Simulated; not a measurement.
# The hydrogen on a lattice site H_N in AlGaN2 (P3m1) at charge −1

Wanted: the geometry of H_N at charge −1 in AlGaN2 (P3m1), and the states that it brings. We take a cell of 72 host atoms with 1 N taken out and 1 H put in.

Method: plane-wave PAW DFT, PBEsol; relaxation and single points of a defect supercell at fixed charge in a uniform background.

**1. Starting point**

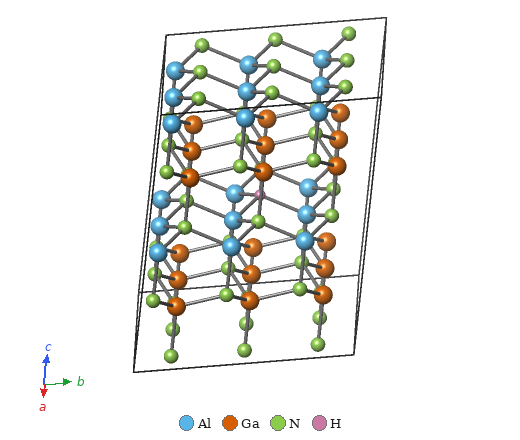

The starting structure, seen slightly off an axis (aluminium blue, gallium orange, nitrogen green, hydrogen pink). Some periodic images of atoms are drawn too.

The cell holds 72 atoms: 18 Al, 18 Ga, 35 N and 1 H. Cell: a = 9.440 Å, b = 9.440 Å, c = 10.193 Å, α = 90.0°, β = 90.0°, γ = 120.0°. It derives from AlGaN2 (space group P3m1). Nearest the centre at fractional (0.556, 0.444, 0.556): H39 at 0.00 Å, Al57 at 1.91 Å, Al33 at 1.91 Å, Al65 at 1.91 Å, Ga38 at 1.96 Å, N60 at 3.07 Å, N36 at 3.07 Å, N68 at 3.07 Å. The cell carries charge −1.

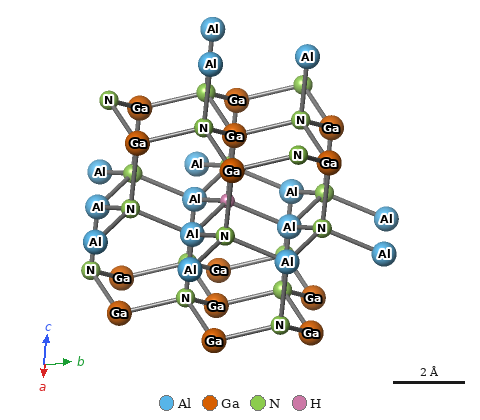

The atoms within 5 Å of the centre.

Coordinates:

```xyz
72
Lattice="9.4401 0.0000 0.0000 -4.7200 8.1753 0.0000 0.0000 0.0000 10.1926" Properties=species:S:1:pos:R:3 pbc="T T T"
Al    0.0000    0.0000    5.0939
Ga    1.5733    0.9084    2.5339
N     1.5733    0.9084    0.5736
N     0.0000    0.0000    3.1959
Al    0.0000    0.0000   10.1902
Ga    1.5733    0.9084    7.6302
N     1.5733    0.9084    5.6700
N     0.0000    0.0000    8.2923
Al   -1.5733    2.7251    5.0939
Ga    0.0000    3.6335    2.5339
N     0.0000    3.6335    0.5736
N    -1.5733    2.7251    3.1959
Al   -1.5733    2.7251   10.1902
Ga    0.0000    3.6335    7.6302
N     0.0000    3.6335    5.6700
N    -1.5733    2.7251    8.2923
Al   -3.1467    5.4502    5.0939
Ga   -1.5733    6.3586    2.5339
N    -1.5733    6.3586    0.5736
N    -3.1467    5.4502    3.1959
Al   -3.1467    5.4502   10.1902
Ga   -1.5733    6.3586    7.6302
N    -1.5733    6.3586    5.6700
N    -3.1467    5.4502    8.2923
Al    3.1467    0.0000    5.0939
Ga    4.7200    0.9084    2.5339
N     4.7200    0.9084    0.5736
N     3.1467    0.0000    3.1959
Al    3.1467    0.0000   10.1902
Ga    4.7200    0.9084    7.6302
N     4.7200    0.9084    5.6700
N     3.1467    0.0000    8.2923
Al    1.5733    2.7251    5.0939
Ga    3.1467    3.6335    2.5339
N     3.1467    3.6335    0.5736
N     1.5733    2.7251    3.1959
Al    1.5733    2.7251   10.1902
Ga    3.1467    3.6335    7.6302
H     3.1467    3.6335    5.6700
N     1.5733    2.7251    8.2923
Al    0.0000    5.4502    5.0939
Ga    1.5733    6.3586    2.5339
N     1.5733    6.3586    0.5736
N     0.0000    5.4502    3.1959
Al    0.0000    5.4502   10.1902
Ga    1.5733    6.3586    7.6302
N     1.5733    6.3586    5.6700
N     0.0000    5.4502    8.2923
Al    6.2934    0.0000    5.0939
Ga    7.8667    0.9084    2.5339
N     7.8667    0.9084    0.5736
N     6.2934    0.0000    3.1959
Al    6.2934    0.0000   10.1902
Ga    7.8667    0.9084    7.6302
N     7.8667    0.9084    5.6700
N     6.2934    0.0000    8.2923
Al    4.7200    2.7251    5.0939
Ga    6.2934    3.6335    2.5339
N     6.2934    3.6335    0.5736
N     4.7200    2.7251    3.1959
Al    4.7200    2.7251   10.1902
Ga    6.2934    3.6335    7.6302
N     6.2934    3.6335    5.6700
N     4.7200    2.7251    8.2923
Al    3.1467    5.4502    5.0939
Ga    4.7200    6.3586    2.5339
N     4.7200    6.3586    0.5736
N     3.1467    5.4502    3.1959
Al    3.1467    5.4502   10.1902
Ga    4.7200    6.3586    7.6302
N     4.7200    6.3586    5.6700
N     3.1467    5.4502    8.2923
```

The host's dielectric constants go in as inputs: (5.11, 5.11, 5.28) for the electrons alone, (9.11, 9.11, 10.27) with the ions, from a response run on this crystal (DFPT, PBEsol) at that run's own cell.

The cell's shortest repeat is 9.4 Å.

The total moment is held at 1 μB.

**2. Relaxing the atoms, PBEsol**

Random displacements of about 0.05 Å break the site symmetry at the start, so that the relaxation can reach a distorted minimum if there is one. Forces are taken at one point at (¼, ¼, ¼). The cell holds 1 electron more than the neutral one, with a uniform background that keeps it neutral on the whole. The electron count is odd, so at least one spin is unpaired; this run locks the moment at 1 μB.

Contents of qm1_M1.relax/input.yaml:

```yaml
crystal:
  lattice:
    - [9.44005648, 0.0, 0.0]
    - [-4.72002824, 8.17532872, 0.0]
    - [0.0, 0.0, 10.19263602]
  atoms:
    - { symbol: Al, position: [0.0, 0.0, 0.49976451] }
    - { symbol: Ga, position: [0.22222222, 0.11111111, 0.24860215] }
    - { symbol: "N", position: [0.22222222, 0.11111111, 0.05627952] }
    - { symbol: "N", position: [0.0, 0.0, 0.31355382] }
    - { symbol: Al, position: [0.0, 0.0, 0.99976451] }
    - { symbol: Ga, position: [0.22222222, 0.11111111, 0.74860215] }
    - { symbol: "N", position: [0.22222222, 0.11111111, 0.55627952] }
    - { symbol: "N", position: [0.0, 0.0, 0.81355382] }
    - { symbol: Al, position: [0.0, 0.33333333, 0.49976451] }
    - { symbol: Ga, position: [0.22222222, 0.44444444, 0.24860215] }
    - { symbol: "N", position: [0.22222222, 0.44444444, 0.05627952] }
    - { symbol: "N", position: [0.0, 0.33333333, 0.31355382] }
    - { symbol: Al, position: [0.0, 0.33333333, 0.99976451] }
    - { symbol: Ga, position: [0.22222222, 0.44444444, 0.74860215] }
    - { symbol: "N", position: [0.22222222, 0.44444444, 0.55627952] }
    - { symbol: "N", position: [0.0, 0.33333333, 0.81355382] }
    - { symbol: Al, position: [0.0, 0.66666667, 0.49976451] }
    - { symbol: Ga, position: [0.22222222, 0.77777778, 0.24860215] }
    - { symbol: "N", position: [0.22222222, 0.77777778, 0.05627952] }
    - { symbol: "N", position: [0.0, 0.66666667, 0.31355382] }
    - { symbol: Al, position: [0.0, 0.66666667, 0.99976451] }
    - { symbol: Ga, position: [0.22222222, 0.77777778, 0.74860215] }
    - { symbol: "N", position: [0.22222222, 0.77777778, 0.55627952] }
    - { symbol: "N", position: [0.0, 0.66666667, 0.81355382] }
    - { symbol: Al, position: [0.33333333, 0.0, 0.49976451] }
    - { symbol: Ga, position: [0.55555556, 0.11111111, 0.24860215] }
    - { symbol: "N", position: [0.55555556, 0.11111111, 0.05627952] }
    - { symbol: "N", position: [0.33333333, 0.0, 0.31355382] }
    - { symbol: Al, position: [0.33333333, 0.0, 0.99976451] }
    - { symbol: Ga, position: [0.55555556, 0.11111111, 0.74860215] }
    - { symbol: "N", position: [0.55555556, 0.11111111, 0.55627952] }
    - { symbol: "N", position: [0.33333333, 0.0, 0.81355382] }
    - { symbol: Al, position: [0.33333333, 0.33333333, 0.49976451] }
    - { symbol: Ga, position: [0.55555556, 0.44444444, 0.24860215] }
    - { symbol: "N", position: [0.55555556, 0.44444444, 0.05627952] }
    - { symbol: "N", position: [0.33333333, 0.33333333, 0.31355382] }
    - { symbol: Al, position: [0.33333333, 0.33333333, 0.99976451] }
    - { symbol: Ga, position: [0.55555556, 0.44444444, 0.74860215] }
    - { symbol: H, position: [0.55555556, 0.44444444, 0.55627952] }
    - { symbol: "N", position: [0.33333333, 0.33333333, 0.81355382] }
    - { symbol: Al, position: [0.33333333, 0.66666667, 0.49976451] }
    - { symbol: Ga, position: [0.55555556, 0.77777778, 0.24860215] }
    - { symbol: "N", position: [0.55555556, 0.77777778, 0.05627952] }
    - { symbol: "N", position: [0.33333333, 0.66666667, 0.31355382] }
    - { symbol: Al, position: [0.33333333, 0.66666667, 0.99976451] }
    - { symbol: Ga, position: [0.55555556, 0.77777778, 0.74860215] }
    - { symbol: "N", position: [0.55555556, 0.77777778, 0.55627952] }
    - { symbol: "N", position: [0.33333333, 0.66666667, 0.81355382] }
    - { symbol: Al, position: [0.66666667, 0.0, 0.49976451] }
    - { symbol: Ga, position: [0.88888889, 0.11111111, 0.24860215] }
    - { symbol: "N", position: [0.88888889, 0.11111111, 0.05627952] }
    - { symbol: "N", position: [0.66666667, 0.0, 0.31355382] }
    - { symbol: Al, position: [0.66666667, 0.0, 0.99976451] }
    - { symbol: Ga, position: [0.88888889, 0.11111111, 0.74860215] }
    - { symbol: "N", position: [0.88888889, 0.11111111, 0.55627952] }
    - { symbol: "N", position: [0.66666667, 0.0, 0.81355382] }
    - { symbol: Al, position: [0.66666667, 0.33333333, 0.49976451] }
    - { symbol: Ga, position: [0.88888889, 0.44444444, 0.24860215] }
    - { symbol: "N", position: [0.88888889, 0.44444444, 0.05627952] }
    - { symbol: "N", position: [0.66666667, 0.33333333, 0.31355382] }
    - { symbol: Al, position: [0.66666667, 0.33333333, 0.99976451] }
    - { symbol: Ga, position: [0.88888889, 0.44444444, 0.74860215] }
    - { symbol: "N", position: [0.88888889, 0.44444444, 0.55627952] }
    - { symbol: "N", position: [0.66666667, 0.33333333, 0.81355382] }
    - { symbol: Al, position: [0.66666667, 0.66666667, 0.49976451] }
    - { symbol: Ga, position: [0.88888889, 0.77777778, 0.24860215] }
    - { symbol: "N", position: [0.88888889, 0.77777778, 0.05627952] }
    - { symbol: "N", position: [0.66666667, 0.66666667, 0.31355382] }
    - { symbol: Al, position: [0.66666667, 0.66666667, 0.99976451] }
    - { symbol: Ga, position: [0.88888889, 0.77777778, 0.74860215] }
    - { symbol: "N", position: [0.88888889, 0.77777778, 0.55627952] }
    - { symbol: "N", position: [0.66666667, 0.66666667, 0.81355382] }
  host:
    repeats: [3, 3, 2]
    atoms:
      - { symbol: Al, position: [0.0, 0.0, 0.99952902] }
      - { symbol: Ga, position: [0.66666667, 0.33333333, 0.4972043] }
      - { symbol: "N", position: [0.66666667, 0.33333333, 0.11255905] }
      - { symbol: "N", position: [0.0, 0.0, 0.62710764] }
total_charge: -1
basis:
  ecutwfc: 420
  xc_grid: 2
hamiltonian:
  xc: pbesol
kpoints:
  mp_grid: { grid: [1, 1, 1], shift: [0.25, 0.25, 0.25] }
magnetization:
  spin_polarized: true
  initial_magnetization: 1
  spin_locking: { lock_magnetization: hard }
scf:
  occupations: { method: fixed }
  max_iter: 60
output:
  forces: true
  charged_corrections:
    epsilon: [5.11, 5.11, 5.28]
    static_epsilon: [9.11, 9.11, 10.27]
    defect_position: [0.555556, 0.444444, 0.55628]
relax:
  f_tol: 0.02
  max_steps: 80
  random_displacement: { amplitude: 0.05, seed: 7232 }
checkpoint:
  write: "../qm1_M1.relax.run"
  compress: false
  write_wavefunctions: true
  write_every: 100000
```

Launch:

```bash
> dft run input.yaml --threads 4 --pin off --max-ram 7536MiB --backend cpu --events-out ev --progress --plain --runs-dir out
```

Numbers of over 12 decimals in the logs are rounded to 6 here.

The log of the run:

```text
[... repeated set-up lines and file paths are left out, and long positions are rounded to six places ...]
Engine: dft, aarch64-unknown-linux-gnu
Pseudopotentials: kind: paw
Pseudopotential: Al, paw, valence charge 3, recommended cutoff 420 eV (normal), Al.paw
Pseudopotential: Ga, paw, valence charge 13, recommended cutoff 420 eV (normal), Ga.paw
Pseudopotential: N, paw, valence charge 5, recommended cutoff 420 eV (normal), N.paw
Pseudopotential: H, paw, valence charge 1, recommended cutoff 420 eV (normal), H.paw
Functional definition: PBEsol
  exchange = pbesol_x
  correlation = pbesol_c
Crystal: 72 atoms, lattice volume = 786.622 Å³
Basis set: ecut = 420 eV, 15335 PW (Γ), exchange–correlation on 128×128×144 points (8 copies of the dense FFT grid, shifted against one another)
Bands: 305, of which v1, the nominal top of the filled ones, is band 233 counted from 1 (232 counted from 0)
Symmetry: 1 space group operations
k-points: 1
Non-local potential: Al, projectors of the file, l = 0: 2, l = 1: 2, l = 2: 1
Non-local potential: Ga, projectors of the file, l = 0: 2, l = 1: 2, l = 2: 3, l = 3: 1
Non-local potential: N, projectors of the file, l = 0: 2, l = 1: 2, l = 2: 1
Non-local potential: H, projectors of the file, l = 0: 2, l = 1: 1
PAW form: soft (Blöchl's): semilocal exchange-correlation on the pseudo side does not see the compensation charge
PAW frozen core: Al, regenerated for the run's functional, and the local potential with it (the file was generated under x = pbe(κ = 0.804, μ = 0.219515), c = pbe(β = 0.066725))
PAW frozen core: Ga, regenerated for the run's functional, and the local potential with it (the file was generated under x = pbe(κ = 0.804, μ = 0.219515), c = pbe(β = 0.066725))
PAW frozen core: N, regenerated for the run's functional, and the local potential with it (the file was generated under x = pbe(κ = 0.804, μ = 0.219515), c = pbe(β = 0.066725))
PAW one-centre angular grid: Al, 110 points (default); XC on 64 Gauss nodes
PAW one-centre angular grid: Ga, 590 points (default); XC on 64 Gauss nodes
PAW one-centre angular grid: N, 110 points (default); XC on 64 Gauss nodes
PAW one-centre angular grid: H, 110 points (default); XC on 64 Gauss nodes
Initial density: superposition of atomic densities (chi_scale 0.1, normalization cell, long waves kept (reshape's long-wave potential 0.28 eV rms))
Starting moments: Σ|m| = 1 μB on 72 of 72 sites
Initial wavefunctions: pseudopotential atomic-orbital guess
Functional: x = pbesol(κ = 0.804, μ = 0.123457), c = pbesol(β = 0.046)
SCF iter   1: F=—  HF=-90165.784780 eV  |F-HF|=—  |Δ(HF+E_count)|=         —  Δρ=5.42e-2 (↑5.32e-2 ↓5.42e-2)  dr2=9.91e1  dr2_m=5.76e-2  M=1.000 μB ∫|m|=1.016 μB  β_m=0.30  ethr=3.10e-3  ⟨swp⟩=5.0  Hψ=1747  notcnv=0  defer=140
preconditioner: auto → Resta (q_TF=auto, 2.499 Å⁻¹)  ε∞=4.1  [insulator: Δε(μ)=0.140 eV  Ē_g=16.201 eV  n_scr=212 (ndim 8)  ℏωp=28.5 eV  f_vac=0.000  ε∞_Penn≈4.1]
spin=Collinear: Resta preconditioning applied to the charge; magnetization (m = ρ↑ − ρ↓) channel mixes plain (no charge-response kernel on spin).
SCF iter   2: F=—  HF=-90144.799793 eV  |F-HF|=—  |Δ(HF+E_count)|=    2.10e1  Δρ=3.02e-2 (↑2.94e-2 ↓3.02e-2)  dr2=2.85e1  dr2_m=3.18e-2  M=1.000 μB ∫|m|=1.023 μB  β_m=0.46  ethr=3.10e-3  ⟨swp⟩=2.0  Hψ=1061  notcnv=0  defer=136
SCF iter   3: F=—  HF=-90136.986277 eV  |F-HF|=—  |Δ(HF+E_count)|=    7.81e0  Δρ=1.12e-2 (↑1.11e-2 ↓1.12e-2)  dr2=2.46e0  dr2_m=4.31e-3  M=1.000 μB ∫|m|=1.060 μB  β_m=0.67  ethr=3.10e-3  ⟨swp⟩=2.5  Hψ=947  notcnv=0  defer=140
SCF iter   4: F=—  HF=-90136.479073 eV  |F-HF|=—  |Δ(HF+E_count)|=   5.07e-1  Δρ=4.39e-3 (↑4.39e-3 ↓3.51e-3)  dr2=8.78e-1  dr2_m=4.85e-3  M=1.000 μB ∫|m|=1.200 μB  β_m=0.58  ethr=5.29e-4  ⟨swp⟩=2.0  Hψ=739  notcnv=0  defer=141
[...]
Magnetization: 1.0000 μB (233.0000 up, 232.0000 down)
Absolute magnetization: 1.0812 μB (∫|ρ↑−ρ↓|, with the PAW one-centre terms)
Spin contamination: 0.0038 ħ² per cell (⟨S²⟩ above its minimum at these occupations)
Per-site moments (μB) at R_I (Å): [(0.00363233, 0.767604), (0.000583861, 0.795739), (0.00228139, 0.785907), [... 69 left out ...]
Free energy (F): -90140.051714 eV
Harris-Foulkes:  -90140.051714 eV  (|F-HF|=2.12e-9)
Internal energy: -90140.051714 eV  (E = F + TS)
E sigma→0 (E₀):  -90140.051714 eV
Fermi energy:    11.017436 (↑ 11.017436, ↓ 9.120277) eV
--- Per-component energies (eV) ---
  E_band       = -52.254072
  E_kinetic    = 7187.925575
  E_local      = -46216.270298  (includes V_loc(G=0)·N_el)
  E_nonlocal   = 9517.135501
  E_hartree    = 21005.525075
  E_xc         = -4070.480965
  E_vxc        = -4292.796479  (∫ρ·V_xc dr)
  E_paw        = -47638.960548  (= ΣΔE_a)
  E_vpaw       = -8259.300495  (= ΣTr[D̂ρ^β])
  E_aug_tail   = 0.000806  (compensation charges beyond the density's cutoff)
  E_ewald      = -29941.788421
  E_core_change = 16.861562  (= ΣΔE_core)
  E_smearing   = -0.000000  (= −TS)
  E_closure    = 0.000000  (closes the sum)
  E_deformation_potential = -17.516450  (in the stress; not in F)
  Σ components = -90140.051714   (vs F -90140.051714, Δ=0.00e0)
--- Forces (eV/Å), atoms counted from 1 ---
  atom   1  Al    -0.00054522     0.00000643    -0.00044095
  atom   2  Ga    -0.00090519    -0.00054249     0.00224398
  [... 4 atoms left out ...]
  atom   7  N      0.00207639    -0.00015978    -0.00143349
  [... 25 atoms left out ...]
  atom  33  Al    -0.00443554     0.00260634     0.00207107
  atom  34  Ga    -0.00171445     0.00098143     0.00139219
  [... 1 atom left out ...]
  atom  36  N      0.00079285    -0.00233466    -0.00252467
  [... 1 atom left out ...]
  atom  38  Ga     0.00191386     0.00169049     0.00638314
  atom  39  H     -0.00288322    -0.00348065     0.00065041
  [... 17 atoms left out ...]
  atom  57  Al     0.00738863     0.00445629     0.00251439
  [... 2 atoms left out ...]
  atom  60  N      0.00052830    -0.00292308    -0.00321828
  [... 4 atoms left out ...]
  atom  65  Al     0.00367792    -0.00343269    -0.00054225
  [... 2 atoms left out ...]
  atom  68  N     -0.00214810     0.00097688    -0.00579067
  [... 4 atoms left out ...]
  max |Σ_I F_I| component: 5.67e-5 eV/Å
--- Charged-cell corrections in eV (Makov–Payne, q = -1.000 e, ε = [9.110, 9.110, 10.270]) ---
  F (periodic)     = -90140.051714  (uncorrected; the corrections below are reported, never added to it)
  E_corr1          = +0.234677  (monopole, q²α_M/2ε̄L, of the cell on which ε is isotropic)
  F Makov-Payne    = -90139.817036  (F + E_corr1; no measured alignment; for a localised charge, not one spread in a band: unchecked)
  no potential alignment in this run, which stands beside a crystal: run the host's input off dft write-host-input, and read the two finished runs by dft place-levels (neither reads a slab, a wire or a sheet, whose cell leaves a vacuum)
--- Band table (eV) ---
  k-point 0 ↑: bands = ["-7.0690", "-6.8460", "-6.8017", "-6.7724", [... 297 left out ...] "17.5606", "17.5884", "17.6698", "17.7182"]
  k-point 0 ↓: bands = ["-7.0604", "-6.8409", "-6.7935", "-6.7592", [... 297 left out ...] "17.5804", "17.6097", "17.6859", "17.7356"]
--- Relaxed structure (18 steps of the walk, 18 accepted, 0 SCFs on fresh bases) ---
  F+E_penalty+E_count = -90140.05171358 eV   max|allowed force component| = 7.389e-3 eV/Å
  atoms:
    - { symbol: Al, position: [-0.000374, 0.000952, 0.502376] }
    - { symbol: Ga, position: [0.219243, 0.109275, 0.249791] }
    [... 4 atoms left out ...]
    - { symbol: N, position: [0.218341, 0.106336, 0.559429] }
    [... 25 atoms left out ...]
    - { symbol: Al, position: [0.338359, 0.327019, 0.501869] }
    - { symbol: Ga, position: [0.553478, 0.442414, 0.252897] }
    [... 1 atom left out ...]
    - { symbol: N, position: [0.329021, 0.331289, 0.313886] }
    [... 1 atom left out ...]
    - { symbol: Ga, position: [0.555543, 0.453360, 0.732990] }
    - { symbol: H, position: [0.729889, 0.530933, 0.465333] }
    [... 17 atoms left out ...]
    - { symbol: Al, position: [0.661217, 0.334735, 0.495971] }
    [... 2 atoms left out ...]
    - { symbol: N, position: [0.662584, 0.325309, 0.308202] }
    [... 4 atoms left out ...]
    - { symbol: Al, position: [0.672009, 0.662982, 0.505811] }
    [... 2 atoms left out ...]
    - { symbol: N, position: [0.659818, 0.666599, 0.315677] }
    [... 4 atoms left out ...]
[key lines of the parts left out:]
SCF converged after 6 iterations
```

It took 5.6 min on 4 threads of Arm Neoverse V2, shared host; peak memory 2.8 GiB.

Relaxation path:

```tsv
step	energy less that of the first step (eV)	largest force component (eV/Å)
1	0.0000	1.8599
2	-1.4543	1.2853
3	-2.3643	1.1610
4	-2.7220	1.1135
5	-3.0009	0.7260
6	-3.1556	0.1883
7	-3.1902	0.1285
8	-3.2058	0.1212
9	-3.2532	0.2478
10	-3.3071	0.3261
11	-3.3616	0.2418
12	-3.4103	0.2381
13	-3.4416	0.2666
14	-3.4637	0.2882
15	-3.4841	0.0564
16	-3.4841	0.0574
17	-3.4858	0.0295
18	-3.4861	0.0074
```

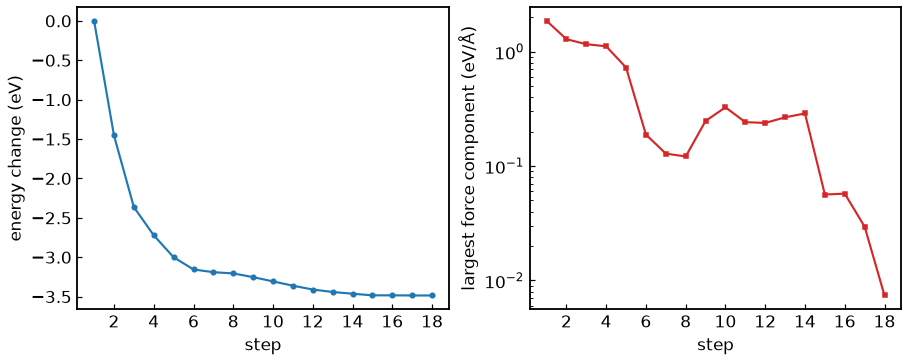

Energy and largest force along the relaxation.

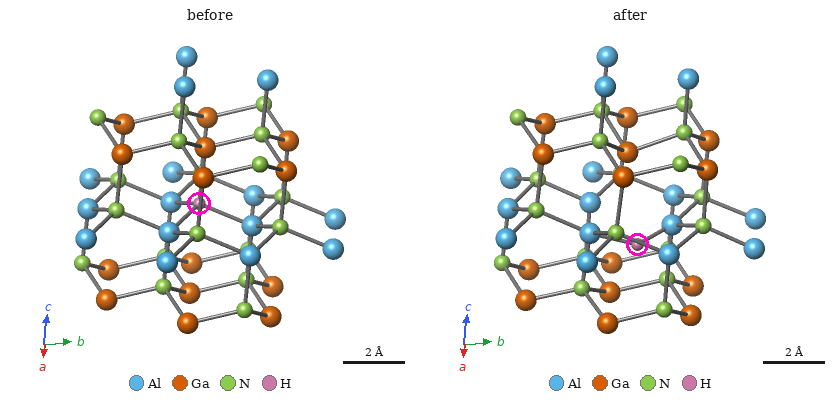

Before and after: the atoms that start within 5 Å of the centre. H39, which moves most, is ringed if it is among them.

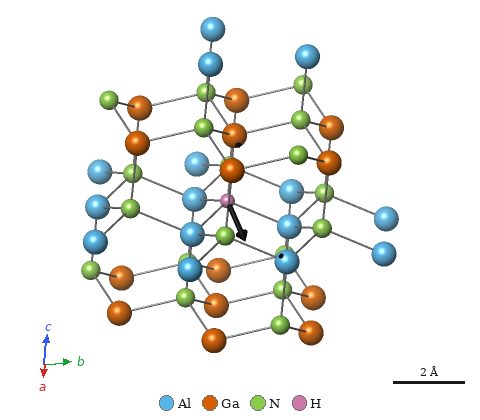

Displacements in the relaxation from the typed sites near the centre, scaled, the mean shift taken out; the longest in the cell stands for 1.70 Å.

The atoms that moved most (Å, from the sites as typed, ahead of the random displacement, the mean shift of all atoms taken out):

```tsv
atom	dx	dy	dz	length
H39	1.238	0.709	-0.928	1.702
Ga38	-0.041	0.074	-0.160	0.181
Al17	-0.080	-0.062	0.025	0.105
N71	0.015	0.070	0.065	0.097
Al65	0.069	-0.029	0.061	0.096
Al33	0.078	-0.050	0.020	0.095
N72	-0.024	0.048	0.072	0.090
N60	0.000	-0.064	-0.056	0.085
```

The largest force component ends at 0.0074 eV/Å, within the tolerance of 0.02 eV/Å. The energy fell by 3.49 eV, counted from the randomly displaced start.

Neighbours of H39 at the end:

```tsv
atom	distance (Å)
Al65	1.644
Al57	1.658
Al17	2.140
N68	2.292
N63	2.303
N71	2.337
N60	2.346
Ga34	2.602
N20	2.651
```

[end of part 1 of 2]

[Logs are printed without paths, hosts, clocks, repeated set-up lines and the standing remarks that a program may print on its own settings, such as how far it seeks lower states.]

[Hosts, paths, dates, database ids (printed as entryN), source tags and the programs' standing remarks are cut or masked in the printed files.]

[A defect's name tells the site on which it was built; relaxed atoms can leave that site.]

[For some hosts the program warned that the k-mesh of the response run may be too coarse for force constants and the static dielectric constant; such warnings are not shown here.]
